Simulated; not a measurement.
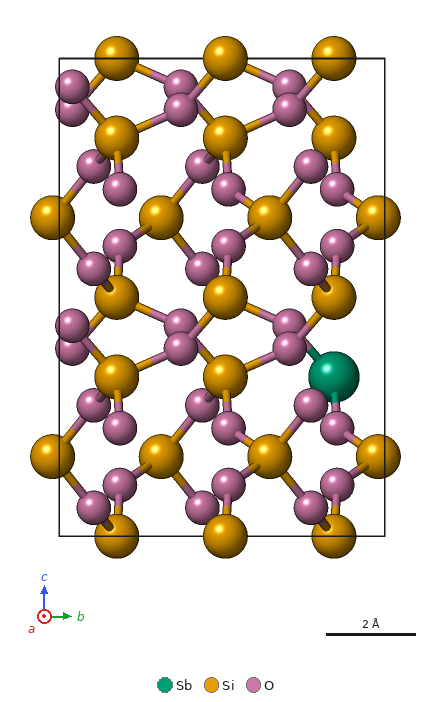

The structure (ball-and-stick view of the cell of the calculation, along the a axis). Near neighbours in the crystal (not all of them lie inside the picture): Sb has 4 O at 1.61 Å; Si has 4 O at 1.61 Å; O has 1 Sb at 1.61 Å and 1 Si at 1.61 Å; O has 2 Si at 1.61 Å.

SbSi17O36 (charge −1): field-gradient calculation (part 1 of 3)

SbSi17O36 (defect cell, 54 atoms in the cell, total charge −1), computed with DFT, PBE, plane-wave PAW, default files, scalar-relativistic, no spin polarisation.

The structure derives from an entry of the Crystallography Open Database. It belongs to a series of runs on one base structure; here: Sb on a Si site, charge -1, host positions.

## Input
```yaml
crystal:
  lattice:
    - [7.37454, 4.2576926541, 0.0]
    - [-7.37454, 4.2576926541, 0.0]
    - [0.0, 0.0, 10.8168]
  atoms:
    - { symbol: Sb, position: [0.1565766667, 0.8434233333, 0.3333333334] }
    - { symbol: Si, position: [0.1565766667, 0.8434233333, 0.8333333334] }
    - { symbol: Si, position: [0.48991, 0.51009, 0.3333333334] }
    - { symbol: Si, position: [0.48991, 0.51009, 0.8333333334] }
    - { symbol: Si, position: [0.8232433333, 0.1767566667, 0.3333333334] }
    - { symbol: Si, position: [0.8232433333, 0.1767566667, 0.8333333334] }
    - { symbol: Si, position: [0.1565766667, 0.3131533333, 0.1666666666] }
    - { symbol: Si, position: [0.1565766667, 0.3131533333, 0.6666666666] }
    - { symbol: Si, position: [0.48991, 0.97982, 0.1666666666] }
    - { symbol: Si, position: [0.48991, 0.97982, 0.6666666666] }
    - { symbol: Si, position: [0.8232433333, 0.6464866667, 0.1666666666] }
    - { symbol: Si, position: [0.8232433333, 0.6464866667, 0.6666666666] }
    - { symbol: Si, position: [0.3535133333, 0.1767566667, 0.0] }
    - { symbol: Si, position: [0.3535133333, 0.1767566667, 0.5] }
    - { symbol: Si, position: [0.6868466667, 0.8434233333, 0.0] }
    - { symbol: Si, position: [0.6868466667, 0.8434233333, 0.5] }
    - { symbol: Si, position: [0.02018, 0.51009, 0.0] }
    - { symbol: Si, position: [0.02018, 0.51009, 0.5] }
    - { symbol: O, position: [0.22704, 0.04054, 0.39279] }
    - { symbol: O, position: [0.22704, 0.04054, 0.89279] }
    - { symbol: O, position: [0.5603733333, 0.7072066667, 0.39279] }
    - { symbol: O, position: [0.5603733333, 0.7072066667, 0.89279] }
    - { symbol: O, position: [0.8937066667, 0.3738733333, 0.39279] }
    - { symbol: O, position: [0.8937066667, 0.3738733333, 0.89279] }
    - { symbol: O, position: [0.2927933333, 0.8531666667, 0.2261233334] }
    - { symbol: O, position: [0.2927933333, 0.8531666667, 0.7261233334] }
    - { symbol: O, position: [0.6261266667, 0.5198333333, 0.2261233334] }
    - { symbol: O, position: [0.6261266667, 0.5198333333, 0.7261233334] }
    - { symbol: O, position: [0.95946, 0.1865, 0.2261233334] }
    - { symbol: O, position: [0.95946, 0.1865, 0.7261233334] }
    - { symbol: O, position: [0.4801666667, 0.1062933333, 0.0594566666] }
    - { symbol: O, position: [0.4801666667, 0.1062933333, 0.5594566666] }
    - { symbol: O, position: [0.8135, 0.77296, 0.0594566666] }
    - { symbol: O, position: [0.8135, 0.77296, 0.5594566666] }
    - { symbol: O, position: [0.1468333333, 0.4396266667, 0.0594566666] }
    - { symbol: O, position: [0.1468333333, 0.4396266667, 0.5594566666] }
    - { symbol: O, position: [0.22704, 0.1865, 0.10721] }
    - { symbol: O, position: [0.22704, 0.1865, 0.60721] }
    - { symbol: O, position: [0.5603733333, 0.8531666667, 0.10721] }
    - { symbol: O, position: [0.5603733333, 0.8531666667, 0.60721] }
    - { symbol: O, position: [0.8937066667, 0.5198333333, 0.10721] }
    - { symbol: O, position: [0.8937066667, 0.5198333333, 0.60721] }
    - { symbol: O, position: [0.2927933333, 0.4396266667, 0.2738766666] }
    - { symbol: O, position: [0.2927933333, 0.4396266667, 0.7738766666] }
    - { symbol: O, position: [0.6261266667, 0.1062933333, 0.2738766666] }
    - { symbol: O, position: [0.6261266667, 0.1062933333, 0.7738766666] }
    - { symbol: O, position: [0.95946, 0.77296, 0.2738766666] }
    - { symbol: O, position: [0.95946, 0.77296, 0.7738766666] }
    - { symbol: O, position: [0.4801666667, 0.3738733333, 0.4405433334] }
    - { symbol: O, position: [0.4801666667, 0.3738733333, 0.9405433334] }
    - { symbol: O, position: [0.8135, 0.04054, 0.4405433334] }
    - { symbol: O, position: [0.8135, 0.04054, 0.9405433334] }
    - { symbol: O, position: [0.1468333333, 0.7072066667, 0.4405433334] }
    - { symbol: O, position: [0.1468333333, 0.7072066667, 0.9405433334] }
total_charge: -1
kpoints:
  mp_grid: { grid: [3, 3, 2] }
scf:
  occupations: { method: fermi_dirac, width: 0.01 }
hamiltonian:
  xc: pbe
  pseudopotentials: { kind: paw }
output:
  forces: true
  stress: true
  populations: true
  efg:
    quadrupole_moments_barn: { Sb: -0.543, O: -0.02558 }
    contact_densities: true
```

Run on 1 thread of Arm Neoverse V1, 24 GiB of memory available, shared host.

Command:
```bash
dft run input.yaml --threads 1 --pin off --max-ram 3072MiB --backend cpu --events-out ev --progress --plain --runs-dir out
```

## Log
```
Sb: output.efg is read without spin–orbit coupling, which moves field gradients at and beside such atoms by some per cent and up to a factor of two; PAW files take it under magnetization.noncollinear and magnetization.spin_orbit
Engine: dft, aarch64-unknown-linux-gnu
Pseudopotentials: kind: paw
Pseudopotential: Sb, paw, valence charge 15, recommended cutoff 420 eV (normal), Sb.paw
Pseudopotential: Si, paw, valence charge 4, recommended cutoff 420 eV (normal), Si.paw
Pseudopotential: O, paw, valence charge 6, recommended cutoff 420 eV (normal), O.paw
Functional definition: PBE
  parameter kappa = 0.804
  parameter beta = 0.06672455060314922
  exchange = pbe_x(kappa = kappa, mu = beta*pi^2/3)
  correlation = pbe_c(beta = beta)
Crystal: 54 atoms, lattice volume = 679.263 Å³
Basis set: ecut = 420 eV, 13303 PW (Γ), exchange–correlation on 120×120×150 points (8 copies of the dense FFT grid, shifted against one another)
Bands: 204, of which v1, the nominal top of the filled ones, is band 150 counted from 1 (149 counted from 0)
Symmetry: 2 space group operations
Space group: C2 (ITA 5), of the structure as read, at distance tolerance 8.8e-5 Å
k-points: 8 of 18 (time reversal used)
Non-local potential: Sb, projectors of the file, l = 0: 2, l = 1: 2, l = 2: 2, l = 3: 2
Non-local potential: Si, projectors of the file, l = 0: 2, l = 1: 2, l = 2: 2
Non-local potential: O, projectors of the file, l = 0: 2, l = 1: 2, l = 2: 1
PAW form: soft (Blöchl's): semilocal exchange-correlation on the pseudo side does not see the compensation charge
PAW one-centre angular grid: Sb, 590 points (default); XC on 64 Gauss nodes
PAW one-centre angular grid: Si, 110 points (default); XC on 64 Gauss nodes
PAW one-centre angular grid: O, 110 points (default); XC on 64 Gauss nodes
Initial density: superposition of atomic densities (neutral atoms scaled as one to the charged cell's electrons: chi_scale 0, normalization atom), corrected by the library's trained network
Initial wavefunctions: pseudopotential atomic-orbital guess
Functional: x = pbe(κ = 0.804, μ = 0.2195149727645171), c = pbe(β = 0.06672455060314922)
SCF iter   1: F=—  HF=-37756.180922 eV  |F-HF|=—  |Δ(HF+E_count)|=         —  Δρ=1.48e-2  dr2=3.85e0  ethr=1.77e-3  ⟨swp⟩=7.0  Hψ=8457  notcnv=0  defer=196
preconditioner: auto → Resta (q_TF=auto, 2.381 Å⁻¹)  ε∞=3.1  [insulator: Δε(μ)=0.830 eV  Ē_g=16.791 eV  σ=0.010 eV  W_gap=1.00  n_scr=158 (ndim 8)  ℏωp=24.2 eV  f_vac=0.114  D(μ)=0.00/eV (n_scr^D=0)  ε∞_Penn≈3.1]
SCF iter   2: F=—  HF=-37755.321220 eV  |F-HF|=—  |Δ(HF+E_count)|=   8.60e-1  Δρ=5.93e-3  dr2=3.45e-1  ethr=1.28e-3  ⟨swp⟩=3.6  Hψ=2815  notcnv=0  defer=385
preconditioner: auto → LDOS  [insulator: Δε(μ)=0.458 eV  Ē_g=15.922 eV  σ=0.010 eV  W_gap=0.52  n_scr=158 (ndim 8)  ℏωp=23.3 eV  f_vac=0.109  D(μ)=7.07/eV (n_scr^D=22)  ε∞_Penn≈3.1  β→1.0]
SCF iter   3: F=—  HF=-37755.265044 eV  |F-HF|=—  |Δ(HF+E_count)|=   5.62e-2  Δρ=3.13e-3  dr2=6.44e-2  ethr=1.15e-4  ⟨swp⟩=2.2  Hψ=3055  notcnv=0  defer=385
SCF iter   4: F=—  HF=-37755.258855 eV  |F-HF|=—  |Δ(HF+E_count)|=   6.19e-3  Δρ=2.06e-3  dr2=1.89e-2  ethr=2.15e-5  ⟨swp⟩=3.1  Hψ=2523  notcnv=0  defer=385
SCF iter   5: F=—  HF=-37755.257199 eV  |F-HF|=—  |Δ(HF+E_count)|=   1.66e-3  Δρ=8.77e-4  dr2=3.49e-3  ethr=6.31e-6  ⟨swp⟩=2.1  Hψ=2164  notcnv=0  defer=385
SCF iter   6: F=—  HF=-37755.257123 eV  |F-HF|=—  |Δ(HF+E_count)|=   7.65e-5  Δρ=4.20e-4  dr2=8.63e-4  ethr=1.16e-6  ⟨swp⟩=2.0  Hψ=2494  notcnv=0  defer=385
SCF iter   7: F=—  HF=-37755.256987 eV  |F-HF|=—  |Δ(HF+E_count)|=   1.36e-4  Δρ=1.16e-4  dr2=9.15e-5  ethr=2.88e-7  ⟨swp⟩=2.0  Hψ=2408  notcnv=0  defer=385
SCF iter   8: F=—  HF=-37755.255448 eV  |F-HF|=—  |Δ(HF+E_count)|=   1.54e-3  Δρ=5.31e-5  dr2=1.71e-5  ethr=3.05e-8  ⟨swp⟩=2.0  Hψ=2784  notcnv=0  defer=385
SCF iter   9: F=—  HF=-37755.255452 eV  |F-HF|=—  |Δ(HF+E_count)|=   4.18e-6  Δρ=2.60e-5  dr2=3.66e-6  ethr=5.69e-9  ⟨swp⟩=2.0  Hψ=2408  notcnv=0  defer=385
SCF iter  10: F=—  HF=-37755.255452 eV  |F-HF|=—  |Δ(HF+E_count)|=   3.17e-8  Δρ=9.37e-6  dr2=4.81e-7  ethr=1.22e-9  ⟨swp⟩=2.0  Hψ=2384  notcnv=0  defer=385
SCF iter  11: F=-37755.255452 eV  HF=-37755.255452 eV  |F-HF|=9.09e-10  |Δ(HF+E_count)|=   3.13e-7  Δρ=3.44e-6  dr2=6.81e-8  ethr=3.33e-11  ⟨swp⟩=15.1  Hψ=10354  notcnv=0
SCF 1 converged in 11 iterations: F = -37755.255452 eV  dr2 = 6.81e-8
  greatest PAW one-centre occupation: 1.001 electrons in one spin orbital (limit 2), on the Sb atom at site 0 (counted from 0), in its partial waves of l = 2
```

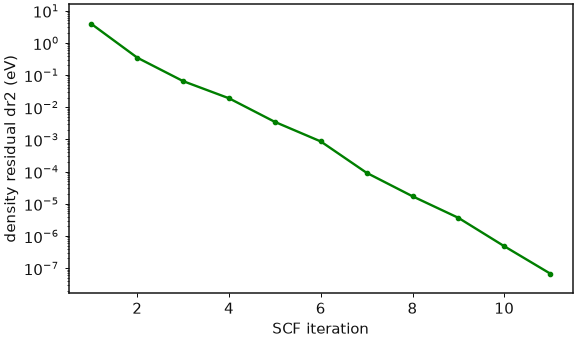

Convergence of the self-consistent field: density residual dr2 against the SCF iteration. The residual falls at every step.

```
SCF converged after 11 iterations
Free energy (F): -37755.255452 eV
Harris-Foulkes:  -37755.255452 eV  (|F-HF|=9.09e-10)
Internal energy: -37755.253909 eV  (E = F + TS)
E sigma→0 (E₀):  -37755.254681 eV
Entropy (-TS):   -0.001543 eV (-0.029 meV/atom)
Fermi energy:    9.483757 eV
--- Per-component energies (eV) ---
  E_band       = -1388.936898
  E_kinetic    = 7480.184639
  E_local      = -20491.398216  (includes V_loc(G=0)·N_el)
  E_nonlocal   = 2535.335427
  E_hartree    = 7668.517043
  E_xc         = -3781.058700
  E_vxc        = -4345.024845  (∫ρ·V_xc dr)
  E_paw        = -19048.224761  (= ΣΔE_a)
  E_vpaw       = -1905.158823  (= ΣTr[D̂ρ^β])
  E_aug_tail   = 0.093884  (compensation charges beyond the density's cutoff)
  E_ewald      = -12118.703225
  E_smearing   = -0.001543  (= −TS)
  E_closure    = 0.000000  (closes the sum)
  E_deformation_potential = -12.205078  (in the stress; not in F)
  Σ components = -37755.255452   (vs F -37755.255452, Δ=0.00e0)
--- Forces (eV/Å), atoms counted from 1 ---
  atom   1  Sb     0.57073882    -0.00000000     0.00000000
  atom   2  Si     0.07750321    -0.00000000     0.00000000
  atom   3  Si     0.11339404    -0.00000000     0.00000000
  atom   4  Si     0.07233709    -0.00000000     0.00000000
  atom   5  Si     0.06192056    -0.00000000     0.00000000
  atom   6  Si     0.05560145    -0.00000000     0.00000000
  atom   7  Si    -0.06575711     0.07732980     0.13463244
  atom   8  Si    -0.01097783     0.06251876    -0.12409017
  atom   9  Si     0.19215630     0.48501315    -0.25915077
  atom  10  Si    -0.06275682    -0.00229167    -0.12972921
  atom  11  Si    -0.20548977    -0.39246727    -0.30854700
  atom  12  Si     0.02520335     0.11015096    -0.11697946
  atom  13  Si     0.02520335    -0.11015096     0.11697946
  atom  14  Si    -0.20548977     0.39246727     0.30854700
  atom  15  Si    -0.01097783    -0.06251876     0.12409017
  atom  16  Si    -0.06575711    -0.07732980    -0.13463244
  atom  17  Si    -0.06275682     0.00229167     0.12972921
  atom  18  Si     0.19215630    -0.48501315     0.25915077
  atom  19  O    -10.82898422    12.39753498     6.77565262
  atom  20  O     -0.39561411     0.01819156    -0.21865073
  atom  21  O     -0.37569567     0.00473524    -0.14048717
  atom  22  O     -0.37170324    -0.02088907    -0.22475781
  atom  23  O     -0.34497157    -0.07257830    -0.11276370
  atom  24  O     -0.33700096    -0.02640009    -0.22442866
  atom  25  O     10.22488473     6.15264121   -12.66212081
  atom  26  O      0.20300280    -0.32624800    -0.08821673
  atom  27  O      0.15951292    -0.43617541    -0.24056509
  atom  28  O      0.14410028    -0.36644279    -0.10162957
  atom  29  O      0.20281007    -0.31874508    -0.23531675
  atom  30  O      0.15801870    -0.35583987    -0.10514031
  atom  31  O      0.16985517     0.43638680    -0.34703846
  atom  32  O      0.23407145     0.46624774    -0.04617250
  atom  33  O      0.12775792     0.29967648    -0.34166736
  atom  34  O      0.15688158     0.28922751    -0.05600819
  atom  35  O      0.20269676     0.30586814    -0.27497198
  atom  36  O      0.32224824     0.26362149    -0.03928783
  atom  37  O      0.15688158    -0.28922751     0.05600819
  atom  38  O      0.12775792    -0.29967648     0.34166736
  atom  39  O      0.32224824    -0.26362149     0.03928783
  atom  40  O      0.20269676    -0.30586814     0.27497198
  atom  41  O      0.23407145    -0.46624774     0.04617250
  atom  42  O      0.16985517    -0.43638680     0.34703846
  atom  43  O     -0.37569567    -0.00473524     0.14048717
  atom  44  O     -0.37170324     0.02088907     0.22475781
  atom  45  O     -0.34497157     0.07257830     0.11276370
  atom  46  O     -0.33700096     0.02640009     0.22442866
  atom  47  O    -10.82898422   -12.39753498    -6.77565262
  atom  48  O     -0.39561411    -0.01819156     0.21865073
  atom  49  O      0.15951292     0.43617541     0.24056509
  atom  50  O      0.14410028     0.36644279     0.10162957
  atom  51  O      0.20281007     0.31874508     0.23531675
  atom  52  O      0.15801870     0.35583987     0.10514031
  atom  53  O     10.22488473    -6.15264121    12.66212081
  atom  54  O      0.20300280     0.32624800     0.08821673
  max |Σ_I F_I| component: 6.93e-6 eV/Å
--- Stress (GPa, compression-positive) ---
       17.612620      -0.000000      -0.000000
       -0.000000      18.078792       0.171955
       -0.000000       0.171970      18.041551
  P = ⅓ Tr σ = 17.9110 GPa (179.110 kbar)
--- PAW observables at the nuclei: V_zz in 10²¹ V/m², potentials from the cell's mean, atoms counted from 1 ---
  atom   1  Sb V_zz =    +4.005311   η = 0.6171   by run symmetry: allowed   C_q = -52.5885 MHz
            electrostatic potential = -8405.616993 V   contact ρ = 1349947.547668 e/Å³
  atom   2  Si V_zz =    +0.778010   η = 0.6137   by run symmetry: allowed
            electrostatic potential = -1355.482923 V   contact ρ = 12801.624670 e/Å³
  atom   3  Si V_zz =    +0.783082   η = 0.6118   by run symmetry: allowed
            electrostatic potential = -1355.576741 V   contact ρ = 12801.649027 e/Å³
  atom   4  Si V_zz =    +0.778577   η = 0.6085   by run symmetry: allowed
            electrostatic potential = -1355.443815 V   contact ρ = 12801.574556 e/Å³
  atom   5  Si V_zz =    +0.800120   η = 0.6719   by run symmetry: allowed
            electrostatic potential = -1355.589206 V   contact ρ = 12801.759365 e/Å³
  atom   6  Si V_zz =    +0.783037   η = 0.6496   by run symmetry: allowed
            electrostatic potential = -1355.447187 V   contact ρ = 12801.585106 e/Å³
  atom   7  Si V_zz =    +0.785134   η = 0.6337   by run symmetry: allowed
            electrostatic potential = -1355.541112 V   contact ρ = 12801.637422 e/Å³
  atom   8  Si V_zz =    +0.796240   η = 0.6057   by run symmetry: allowed
            electrostatic potential = -1355.502687 V   contact ρ = 12801.671600 e/Å³
  atom   9  Si V_zz =    +0.657721   η = 0.7188   by run symmetry: allowed
            electrostatic potential = -1355.580195 V   contact ρ = 12802.135219 e/Å³
  atom  10  Si V_zz =    +0.784692   η = 0.6570   by run symmetry: allowed
            electrostatic potential = -1355.499406 V   contact ρ = 12801.647200 e/Å³
  atom  11  Si V_zz =    +0.736680   η = 0.8430   by run symmetry: allowed
            electrostatic potential = -1355.562307 V   contact ρ = 12802.080106 e/Å³
  atom  12  Si V_zz =    +0.777504   η = 0.6292   by run symmetry: allowed
            electrostatic potential = -1355.496654 V   contact ρ = 12801.637782 e/Å³
  atom  13  Si V_zz =    +0.777504   η = 0.6292   by run symmetry: allowed
            electrostatic potential = -1355.496654 V   contact ρ = 12801.637782 e/Å³
  atom  14  Si V_zz =    +0.736680   η = 0.8430   by run symmetry: allowed
            electrostatic potential = -1355.562307 V   contact ρ = 12802.080106 e/Å³
  atom  15  Si V_zz =    +0.796240   η = 0.6057   by run symmetry: allowed
            electrostatic potential = -1355.502687 V   contact ρ = 12801.671600 e/Å³
  atom  16  Si V_zz =    +0.785134   η = 0.6337   by run symmetry: allowed
            electrostatic potential = -1355.541112 V   contact ρ = 12801.637422 e/Å³
  atom  17  Si V_zz =    +0.784692   η = 0.6570   by run symmetry: allowed
            electrostatic potential = -1355.499406 V   contact ρ = 12801.647200 e/Å³
  atom  18  Si V_zz =    +0.657721   η = 0.7188   by run symmetry: allowed
            electrostatic potential = -1355.580195 V   contact ρ = 12802.135219 e/Å³
  atom  19  O  V_zz =    +8.643780   η = 0.1522   by run symmetry: allowed   C_q = -5.3464 MHz
            electrostatic potential = -620.392246 V   contact ρ = 2157.353623 e/Å³
  atom  20  O  V_zz =    +9.105028   η = 0.1951   by run symmetry: allowed   C_q = -5.6317 MHz
            electrostatic potential = -619.797118 V   contact ρ = 2153.964880 e/Å³
  atom  21  O  V_zz =    +9.097588   η = 0.1923   by run symmetry: allowed   C_q = -5.6271 MHz
            electrostatic potential = -619.907078 V   contact ρ = 2154.131847 e/Å³
  atom  22  O  V_zz =    +9.106901   η = 0.1932   by run symmetry: allowed   C_q = -5.6328 MHz
            electrostatic potential = -619.758327 V   contact ρ = 2153.886285 e/Å³
  atom  23  O  V_zz =    +8.995963   η = 0.2057   by run symmetry: allowed   C_q = -5.5642 MHz
            electrostatic potential = -619.945248 V   contact ρ = 2154.472818 e/Å³
  atom  24  O  V_zz =    +9.069612   η = 0.1979   by run symmetry: allowed   C_q = -5.6098 MHz
            electrostatic potential = -619.768316 V   contact ρ = 2153.940109 e/Å³
  atom  25  O  V_zz =    +8.508347   η = 0.1667   by run symmetry: allowed   C_q = -5.2626 MHz
            electrostatic potential = -620.425661 V   contact ρ = 2157.517956 e/Å³
  atom  26  O  V_zz =    +9.084627   η = 0.2070   by run symmetry: allowed   C_q = -5.6190 MHz
            electrostatic potential = -619.819302 V   contact ρ = 2154.069094 e/Å³
  atom  27  O  V_zz =    +9.055527   η = 0.1762   by run symmetry: allowed   C_q = -5.6010 MHz
            electrostatic potential = -619.926501 V   contact ρ = 2154.173482 e/Å³
  atom  28  O  V_zz =    +9.071157   η = 0.1964   by run symmetry: allowed   C_q = -5.6107 MHz
            electrostatic potential = -619.772725 V   contact ρ = 2153.942500 e/Å³
  atom  29  O  V_zz =    +9.093803   η = 0.1898   by run symmetry: allowed   C_q = -5.6247 MHz
            electrostatic potential = -619.890495 V   contact ρ = 2154.088204 e/Å³
  atom  30  O  V_zz =    +9.091374   η = 0.2004   by run symmetry: allowed   C_q = -5.6232 MHz
            electrostatic potential = -619.763904 V   contact ρ = 2153.910378 e/Å³
  atom  31  O  V_zz =    +9.109022   η = 0.1778   by run symmetry: allowed   C_q = -5.6341 MHz
            electrostatic potential = -619.878808 V   contact ρ = 2154.176859 e/Å³
  atom  32  O  V_zz =    +9.093199   η = 0.1922   by run symmetry: allowed   C_q = -5.6243 MHz
            electrostatic potential = -619.891477 V   contact ρ = 2154.385683 e/Å³
  atom  33  O  V_zz =    +9.020013   η = 0.1938   by run symmetry: allowed   C_q = -5.5791 MHz
            electrostatic potential = -619.872387 V   contact ρ = 2154.216127 e/Å³
  atom  34  O  V_zz =    +9.018841   η = 0.2134   by run symmetry: allowed   C_q = -5.5783 MHz
            electrostatic potential = -619.866578 V   contact ρ = 2154.309248 e/Å³
  atom  35  O  V_zz =    +9.088593   η = 0.1976   by run symmetry: allowed   C_q = -5.6215 MHz
            electrostatic potential = -619.835731 V   contact ρ = 2154.014957 e/Å³
  atom  36  O  V_zz =    +8.980602   η = 0.2062   by run symmetry: allowed   C_q = -5.5547 MHz
            electrostatic potential = -619.880282 V   contact ρ = 2154.198393 e/Å³
  atom  37  O  V_zz =    +9.018841   η = 0.2134   by run symmetry: allowed   C_q = -5.5783 MHz
            electrostatic potential = -619.866578 V   contact ρ = 2154.309248 e/Å³
  atom  38  O  V_zz =    +9.020013   η = 0.1938   by run symmetry: allowed   C_q = -5.5791 MHz
            electrostatic potential = -619.872387 V   contact ρ = 2154.216127 e/Å³
  atom  39  O  V_zz =    +8.980602   η = 0.2062   by run symmetry: allowed   C_q = -5.5547 MHz
            electrostatic potential = -619.880282 V   contact ρ = 2154.198393 e/Å³
  atom  40  O  V_zz =    +9.088593   η = 0.1976   by run symmetry: allowed   C_q = -5.6215 MHz
            electrostatic potential = -619.835731 V   contact ρ = 2154.014957 e/Å³
```

Run time: the run behind this (54 atoms in its input) took 4.6 min of wall time on one thread of Arm Neoverse V1. The machine was shared with other jobs. The program was a development build.
